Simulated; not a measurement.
## Single-point calculation of HfSn31O32 (part 1 of 2)

HfSn31O32 (defect cell, 64 atoms in the cell), computed with DFT PBE, scalar-relativistic, plane waves, PAW, spin-polarised.

The structure derives from an entry of the Crystallography Open Database.

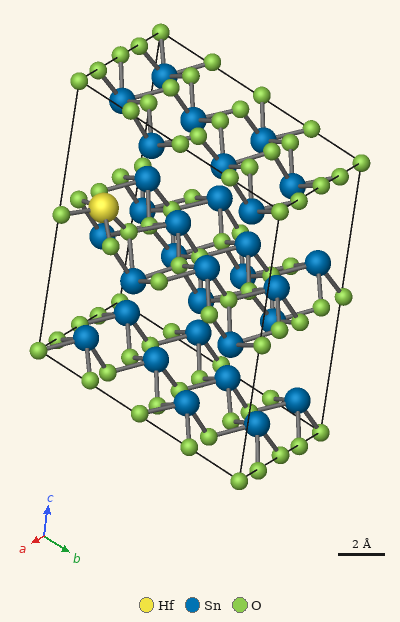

*The structure (ball-and-stick view of the cell of the calculation, seen slightly off an axis). An atom can appear more than once, as a periodic image.*

Input file:
```yaml
crystal:
  lattice:
    - [-7.5972, -7.5972, 0.0]
    - [7.5972, -7.5972, 0.0]
    - [0.0, 7.5972, 9.6816]
  atoms:
    - { symbol: Hf, position: [0.9179612836, 0.1703778615, 0.5941016547] }
    - { symbol: Sn, position: [0.9319521367, 0.1845048398, 0.1206190899] }
    - { symbol: Sn, position: [0.6783507731, 0.4380045209, 0.6243225015] }
    - { symbol: Sn, position: [0.9324529039, 0.6856284952, 0.122050711] }
    - { symbol: Sn, position: [0.4400127133, 0.1887248322, 0.6242968617] }
    - { symbol: Sn, position: [0.6881395837, 0.43450235, 0.1175232491] }
    - { symbol: Sn, position: [0.9393090739, 0.6872780132, 0.6246842301] }
    - { symbol: Sn, position: [0.4353600087, 0.1856847938, 0.1245730461] }
    - { symbol: Sn, position: [0.69326997, 0.9391457017, 0.1245196298] }
    - { symbol: Sn, position: [0.1895815545, 0.4451416361, 0.6311273022] }
    - { symbol: Sn, position: [0.4357475137, 0.6870916583, 0.125943249] }
    - { symbol: Sn, position: [0.6798780461, 0.930278152, 0.621980794] }
    - { symbol: Sn, position: [0.1923596857, 0.4417211187, 0.131646535] }
    - { symbol: Sn, position: [0.4431294108, 0.6900364832, 0.6248727067] }
    - { symbol: Sn, position: [0.1865048782, 0.9358255599, 0.1182087482] }
    - { symbol: Sn, position: [0.1910163396, 0.9359893511, 0.6286475269] }
    - { symbol: Sn, position: [0.8125153975, 0.320310816, 0.3761005569] }
    - { symbol: Sn, position: [0.5504353601, 0.0615572224, 0.3697137571] }
    - { symbol: Sn, position: [0.8217137892, 0.3133150911, 0.876324839] }
    - { symbol: Sn, position: [0.5584891979, 0.0612074775, 0.8734935983] }
    - { symbol: Sn, position: [0.813653654, 0.809904208, 0.8720249988] }
    - { symbol: Sn, position: [0.3053412357, 0.3173396554, 0.3758742089] }
    - { symbol: Sn, position: [0.5588453635, 0.5662209764, 0.875323217] }
    - { symbol: Sn, position: [0.809611682, 0.8037096805, 0.373930768] }
    - { symbol: Sn, position: [0.0720143316, 0.0643260017, 0.3797199111] }
    - { symbol: Sn, position: [0.3156199145, 0.3154011736, 0.8816536078] }
    - { symbol: Sn, position: [0.5636613633, 0.5576314252, 0.3724916902] }
    - { symbol: Sn, position: [0.0643287634, 0.0700186708, 0.8787638421] }
    - { symbol: Sn, position: [0.3202880371, 0.8125185363, 0.8778083084] }
    - { symbol: Sn, position: [0.0642855668, 0.562746173, 0.8800599965] }
    - { symbol: Sn, position: [0.3091742998, 0.8125928288, 0.3742322356] }
    - { symbol: Sn, position: [0.0697174807, 0.5646636505, 0.377572065] }
    - { symbol: O, position: [-0.0001874842, 0.0007322499, -0.0030944406] }
    - { symbol: O, position: [0.0045088909, 0.0129611243, 0.507600466] }
    - { symbol: O, position: [-7.0787e-06, 0.5003381055, 0.4947491589] }
    - { symbol: O, position: [0.5043419359, 0.0035508034, 0.0055531069] }
    - { symbol: O, position: [0.7493476048, 0.2452047776, 0.5111131787] }
    - { symbol: O, position: [0.0052910375, 0.5043390887, 0.0085104151] }
    - { symbol: O, position: [0.4997137145, -0.000872617, 0.4957731478] }
    - { symbol: O, position: [0.7465473485, 0.2450785954, -0.0117514201] }
    - { symbol: O, position: [0.4978686443, 0.4991974059, 0.4953664474] }
    - { symbol: O, position: [0.747625524, 0.7473832805, -0.0062308244] }
    - { symbol: O, position: [0.2474979642, 0.2551654495, 0.5068888341] }
    - { symbol: O, position: [0.5001542918, 0.4993714866, 0.000356771] }
    - { symbol: O, position: [0.7497292079, 0.7441411739, 0.5004038619] }
    - { symbol: O, position: [0.2517105615, 0.2522571147, 0.0031425868] }
    - { symbol: O, position: [0.246635629, 0.7463381416, -0.0058615] }
    - { symbol: O, position: [0.2545242846, 0.7531872382, 0.506424071] }
    - { symbol: O, position: [0.7446294998, -0.0064979851, -0.0132586302] }
    - { symbol: O, position: [-0.0094409536, 0.2533834436, 0.5047562159] }
    - { symbol: O, position: [0.7648754779, 0.0004327436, 0.5153209123] }
    - { symbol: O, position: [0.007429482, 0.257812032, 0.012508121] }
    - { symbol: O, position: [0.7561245418, 0.4985444584, 0.5099761562] }
    - { symbol: O, position: [0.0026029666, 0.7513379816, 0.0031907738] }
    - { symbol: O, position: [0.2439927685, -0.0051035144, -0.01244357] }
    - { symbol: O, position: [0.4875615685, 0.2456749337, 0.4867919659] }
    - { symbol: O, position: [0.7446811215, 0.4921816626, -0.015007617] }
    - { symbol: O, position: [-0.0018193999, 0.7501571654, 0.4930857925] }
    - { symbol: O, position: [0.2559006492, 0.0037785785, 0.5084072735] }
    - { symbol: O, position: [0.5021028509, 0.252866293, 0.0044901016] }
    - { symbol: O, position: [0.2588596397, 0.5086125083, 0.5137540915] }
    - { symbol: O, position: [0.5070508675, 0.7564662743, 0.0131464928] }
    - { symbol: O, position: [0.2490315721, 0.4984906056, -0.0017746762] }
    - { symbol: O, position: [0.4938496402, 0.7444054536, 0.4872617412] }
magnetization:
  spin_polarized: true
basis:
  ecutwfc: 420
  fft_grid_basis: typed
kpoints:
  mp_grid: { grid: [1, 1, 1] }
hamiltonian:
  xc: pbe
  pseudopotentials: { kind: paw }
scf:
  occupations: { method: gaussian, width: 0.05 }
  n_extra_bands: 23
output:
  forces: true
  stress: false
  eigenvalues: true
  bader: false
  write_density: false
  volumetric_format: npy
  populations: true
  band_densities:
    - { e_range: [-0.71, -0.1] }
    - { e_range: [0.1, 0.71] }
    - { e_range: [-0.14, -0.08] }
    - { e_range: [0.08, 0.14] }
    - { e_range: [-0.35, -0.29] }
    - { e_range: [0.36, 0.42] }
  dos:
    e_range: [-30, 8]
    de: 0.02
    method: { smearing: { sigma: 0.03, scheme: gaussian } }
    projected: { site_lists: { Hf: [Hf], O: [O], Sn: [Sn] } }
checkpoint:
  read: start.run
  write: ck
  compress: false
  write_wavefunctions: false
  write_every: 100000
```

Machine: 8 threads of Arm Neoverse V1, 24 GiB of memory available, shared host.

Launched with:
```bash
dft run input.yaml --threads 8 --pin off --max-ram 16384MiB --backend cpu --events-out ev --progress --plain --runs-dir out
```

Log:
```
Warning: checkpoint.read: spin seed differs: saved f1b1690ba62f…, current ec00cef56297…; the loaded state replaces the seed-built initial guess (but the starting_ns of a DFT+U solve that opens without the state's occupation matrices), so the run may converge into the producing seed's basin, or, where the symmetry group that follows from this deck's starting moments and starting_ns does not hold the saved magnetisation, lose that magnetisation at its first build. Where atoms have moved since the state was saved, this difference can also decide whether moments are moved with them. A self-consistent run of this deck without the state starts from its starting moments and, under a DFT+U term, its starting_ns
scf.n_extra_bands = 23 over 326 filled bands (N_el = 652.0): the run solves 349 bands
Engine: dft, aarch64-unknown-linux-gnu
Pseudopotentials: kind: paw
Pseudopotential: Hf, paw, valence charge 26, recommended cutoff 420 eV (normal), Hf.paw
Pseudopotential: Sn, paw, valence charge 14, recommended cutoff 420 eV (normal), Sn.paw
Pseudopotential: O, paw, valence charge 6, recommended cutoff 420 eV (normal), O.paw
Functional definition: PBE
  parameter kappa = 0.804
  parameter beta = 0.06672455060314922
  exchange = pbe_x(kappa = kappa, mu = beta*pi^2/3)
  correlation = pbe_c(beta = beta)
Crystal: 64 atoms, lattice volume = 1117.594 Å³
Basis set: ecut = 420 eV, 21881 PW (Γ), exchange–correlation on 144×144×180 points (8 copies of the dense FFT grid, shifted against one another)
Bands: 349, of which v1, the nominal top of the filled ones, is band 326 counted from 1 (325 counted from 0)
Symmetry: 1 space group operations
Space group: P1 (ITA 1), of the structure as read, at distance tolerance 1.0e-4 Å
k-points: 1
Non-local potential: Hf, projectors of the file, l = 0: 3, l = 1: 2, l = 2: 2, l = 3: 3
Non-local potential: Sn, projectors of the file, l = 0: 2, l = 1: 2, l = 2: 2, l = 3: 2
Non-local potential: O, projectors of the file, l = 0: 2, l = 1: 2, l = 2: 1
PAW form: soft (Blöchl's): semilocal exchange-correlation on the pseudo side does not see the compensation charge
PAW one-centre angular grid: Hf, 590 points (default); XC on 64 Gauss nodes
PAW one-centre angular grid: Sn, 590 points (default); XC on 64 Gauss nodes
PAW one-centre angular grid: O, 110 points (default); XC on 64 Gauss nodes
Initial density: read from a saved state, or passed on in memory by an earlier SCF of this step, an earlier step, the calling program or the single point that the run made first
Stability of the state it starts from, as read at its close in the collinear treatment: not read negative (Ritz values of 1 − χ₀K, real part plus size of imaginary part, from 0.91 to 0.93, by its mixing steps under no symmetry); its run was given moments
Initial wavefunctions: pseudopotential atomic-orbital guess
Functional: x = pbe(κ = 0.804, μ = 0.2195149727645171), c = pbe(β = 0.06672455060314922)
iter 1 solved again at ethr=4.45e-8 eV; its pass at ethr=3.10e-3 eV (dr2=2.90e-4 eV) is discarded
SCF iter   1: F=—  HF=-220632.999269 eV  |F-HF|=—  |Δ(HF+E_count)|=         —  Δρ=7.05e-7 (↑7.05e-7 ↓6.82e-7)  dr2=2.38e-8  dr2_m=4.66e-12  M=0.000 μB ∫|m|=0.000 μB  β_m=0.30  ethr=4.45e-8  ⟨swp⟩=4.0  Hψ=5168  notcnv=0
eigensolver tolerance schedule: the retry pair's looser diagonalisation over-reported the residual by 12203.61 of it (diagonalisation noise at 0.21 of the residual, at the tolerance the schedule requests for it); recorded, not acted on — ethr = c·dr2/N_el stays at c = 1.0e-1
preconditioner: auto → Resta (q_TF=auto, 2.494 Å⁻¹)  ε∞=4.0  [insulator: Δε(μ)=0.216 eV  Ē_g=16.346 eV  σ=0.050 eV  W_gap=1.00  n_scr=290 (ndim 8)  ℏωp=28.2 eV  f_vac=0.016  D(μ)=0.43/eV (n_scr^D=0)  ε∞_Penn≈4.0]
spin=Collinear: Resta preconditioning applied to the charge; magnetization (m = ρ↑ − ρ↓) channel mixes plain (no charge-response kernel on spin).
SCF iter   2: F=—  HF=-220633.000283 eV  |F-HF|=—  |Δ(HF+E_count)|=   1.01e-3  Δρ=3.70e-7 (↑3.70e-7 ↓3.63e-7)  dr2=6.18e-9  dr2_m=3.21e-12  M=0.000 μB ∫|m|=0.000 μB  β_m=0.39  ethr=3.65e-12  ⟨swp⟩=9.0  Hψ=3360  notcnv=0
SCF iter   3: F=-220633.000283 eV  HF=-220633.000283 eV  |F-HF|=2.68e-9  |Δ(HF+E_count)|=   3.26e-9  Δρ=2.25e-7 (↑2.25e-7 ↓2.25e-7)  dr2=2.47e-9  dr2_m=1.46e-12  M=0.000 μB ∫|m|=0.000 μB  ethr=1.00e-12  ⟨swp⟩=1.0  Hψ=1678  notcnv=0
SCF 1 converged in 3 iterations: F = -220633.000283 eV  dr2 = 2.47e-9
  greatest PAW one-centre occupation: 0.999 electrons in one spin orbital (limit 2), on the Hf atom at site 0 (counted from 0), in its partial waves of l = 0
NSCF: frozen V_eff on 1 k-points
SCF converged after 3 iterations
Magnetization: 0.0000 μB (326.0000 up, 326.0000 down)
Absolute magnetization: 0.0000 μB (∫|ρ↑−ρ↓|, with the PAW one-centre terms)
Spin contamination: 0.0000 ħ² per cell (⟨S²⟩ above its minimum at these occupations)
Per-site moments (μB) at R_I (Å): [(1.1348258176366721e-7, 0.8292654601432459), (1.5152403442193147e-10, 0.9135646899206556), (-3.8316426499011723e-10, 0.9156412013120674), (5.127949332931865e-9, 0.9165754155821242), (-6.598416956805792e-9, 0.9185220161220548), (1.0110481590562624e-9, 0.9169364364624382), (-5.396281426969469e-9, 0.9184308636717785), (3.4587292569999334e-10, 0.9195518681400202), (1.454685905769765e-9, 0.9215634109963172), (3.1155974832840454e-9, 0.9134922676748274), (2.7663815384453334e-9, 0.913210918795084), (1.5299106057443917e-9, 0.9175787102103655), (-3.7256550113398444e-9, 0.9158263180617087), (3.822139419861589e-9, 0.91295923601892), (-4.161161905095242e-10, 0.9173211198390551), (9.15368027263514e-9, 0.913329171488906), (8.659432339092257e-9, 0.9098947487296118), (1.5630554042054042e-9, 0.90375399280526), (-2.4264482295526695e-8, 0.9120963809126796), (4.533120820789488e-9, 0.9152358008649993), (7.389508587219923e-9, 0.9146829833626817), (-1.7909344764205925e-9, 0.9106366250720581), (6.432643091615517e-9, 0.9195173444427542), (-4.809970819329336e-10, 0.897023668254159), (3.0801472124823725e-9, 0.9066176355015187), (-9.543219789823895e-9, 0.9104751869705454), (-2.6012562284671182e-9, 0.9170599150179604), (-1.60312637631894e-8, 0.909114904233782), (8.627602267052579e-9, 0.9216159786888042), (-2.8562779285470192e-8, 0.9113586323157274), (-4.563320279505406e-9, 0.9120471826308539), (-2.6856382526819347e-9, 0.9160406255584238), (-6.388129519266927e-9, 0.9199087495902053), (-1.5139081234465828e-7, 0.8403994347077491), (3.006132630224478e-8, 0.9128413576008669), (4.410501565082008e-8, 0.9195518681400202), (-1.8392044761925115e-7, 0.8324744395030346), (1.4557872681762565e-8, 0.9165754155821242), (2.7028105081817135e-8, 0.90375399280526), (-5.353380319572039e-8, 0.916795700318042), (2.311914419632717e-8, 0.9163852765816171), (2.4565444362191792e-8, 0.9195173444427542), (1.1594736914357845e-8, 0.9066176355015187), (1.959190409743492e-10, 0.9151903608948613), (1.6630886390730808e-8, 0.9184308636717785), (3.356101528133168e-8, 0.9152400006338909), (-4.489399582693688e-8, 0.9113586323157274), (5.485668749166348e-9, 0.913329171488906), (3.9572247819903734e-8, 0.9146829833626817), (-1.629327534256617e-7, 0.8471358507724466), (-1.4085011604018625e-7, 0.8292654601432459), (2.7450342437184962e-8, 0.9135646899206556), (3.069576041926238e-8, 0.9098947487296118), (-4.316908177806178e-8, 0.9173211198390551), (-3.852356924108052e-9, 0.909114904233782), (3.724911668985402e-8, 0.9043892258412528), (-5.0798171171151386e-8, 0.9120963809126796), (2.2829716186123405e-8, 0.897023668254159), (2.0448597112568803e-8, 0.9185220161220548), (9.424345412999138e-9, 0.9169364364624382), (1.4454717002314145e-8, 0.91295923601892), (3.970319238458285e-8, 0.913210918795084), (3.852800909026729e-8, 0.9104751869705454), (1.96640155937497e-8, 0.9120471826308539)]
Free energy (F): -220633.000283 eV
Harris-Foulkes:  -220633.000283 eV  (|F-HF|=2.68e-9)
Internal energy: -220632.999742 eV  (E = F + TS)
E sigma→0 (E₀):  -220633.000013 eV
Entropy (-TS):   -0.000541 eV (-0.008 meV/atom)
Fermi energy:    10.095530 eV
--- Per-component energies (eV) ---
  E_band       = -2998.122830
  E_kinetic    = 11800.505051
  E_local      = -47994.520348  (includes V_loc(G=0)·N_el)
  E_nonlocal   = -698.119946
  E_hartree    = 25443.974869
  E_xc         = -14516.039029
  E_vxc        = -6249.950727  (∫ρ·V_xc dr)
  E_paw        = -140221.384288  (= ΣΔE_a)
  E_vpaw       = -10744.064980  (= ΣTr[D̂ρ^β])
  E_aug_tail   = 0.076829  (compensation charges beyond the density's cutoff)
  E_ewald      = -54447.492879
  E_smearing   = -0.000541  (= −TS)
  E_closure    = 0.000000  (closes the sum)
  Σ components = -220633.000283   (vs F -220633.000283, Δ=0.00e0)
```

The run behind this (64 atoms in its input, 3 SCF iterations) took 1.9 min (wall time) on 8 threads of Arm Neoverse V1. The machine was shared with other jobs. The program was a development build.
